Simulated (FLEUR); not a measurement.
Consider TaN.

```xyz
2
Lattice="0.0000 0.0000 2.8830 2.9380 0.0000 0.0000 -1.4690 2.5444 0.0000" Properties=species:S:1:pos:R:3 pbc="T T T"
Ta    0.0214    0.0212    1.3932
N     1.4195    0.8621    0.0169
```

Space group P1; changed on purpose from its base cell (atoms moved at random by about 0.05 A); not relaxed (largest force 1.3 eV/Å).

The calculation used Kohn-Sham DFT of a periodic cell, PBE, all-electron (FLEUR MaX-R8.1 (later development tree)).

Predict the electron density between the atoms.

Ta–Ta (2.88 Å): the density is about 0.3 e/Å³ at the midpoint.

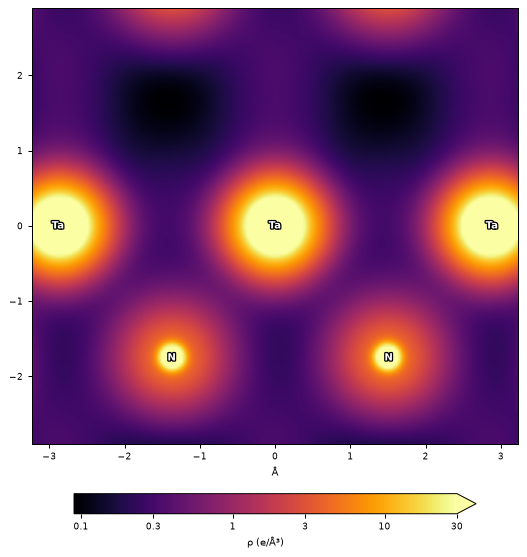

Computed electron density on the (011) plane of the conventional cell. 

The calculation treats all electrons.

Run time: the PBE single point behind this (2 atoms in its input) needed 22 min of wall time on one thread of Arm Neoverse V1. Command: `inpgen -f crystal.txt -profile fastHighL; fleur_MPI`. The host was shared with other jobs.
